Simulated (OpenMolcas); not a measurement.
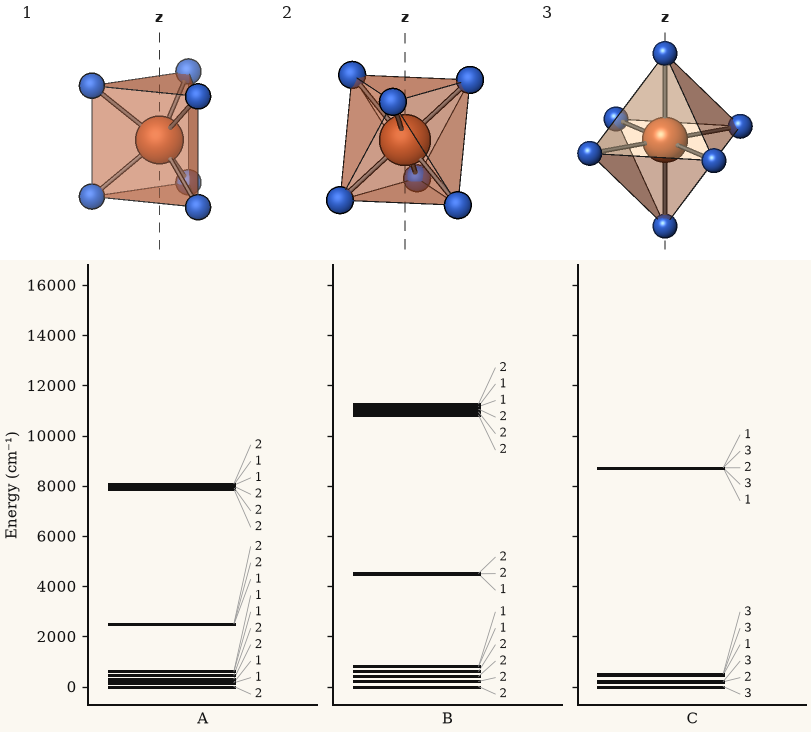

Fe²⁺ (3d⁶) among point charges in three arrangements (top) and its lowest levels in each (bottom, numbers are degeneracies). Computed with OpenMolcas: state-averaged CASSCF, active space 6 electrons in the shell 3d, basis ANO-RCC-VDZP, DKH2 scalar Hamiltonian, spin-orbit coupling by RASSI with atomic mean-field integrals.

(1) 6 point charges of −2.2 e at 1.8 Å, arranged as: trigonal prism (D3h), axial distortion 1.02
(2) 6 point charges of −1 e at 1.7 Å, arranged as: trigonal antiprism (D3d), axial distortion 0.93
(3) 6 point charges of −2.2 e at 1.94 Å, arranged as: octahedron (Oh)

> Match the level schemes to the arrangements.

A is (2). The ground level is E, doubly degenerate, 100 % from states of spin multiplicity 5. Its principal g values are 0.00, 0.00 and 11.09, easy-axis. The next level lies at 147 cm⁻¹ (A₁). B is (1). The ground level is E, doubly degenerate, 100 % from states of spin multiplicity 5. Its principal g values are 0.00, 0.00 and 12.01, easy-axis. The next level lies at 204 cm⁻¹. C is (3). The ground level is T₂, 3-fold degenerate, 100 % from states of spin multiplicity 5. The next level lies at 189 cm⁻¹ (E).

Caveat: point charges lack covalency, field too small at true ligand charges; small active space favours high spin, ground spin may be wrong.

Run times: 3 timed runs behind this needed 21 to 26 s of wall time each, on one thread of Arm Neoverse V2. Launch command: `OMP_NUM_THREADS=1 MOLCAS_MEM=1689 MOLCAS_PROJECT=a pymolcas a.inp > a.log`. The hosts were shared with other jobs.
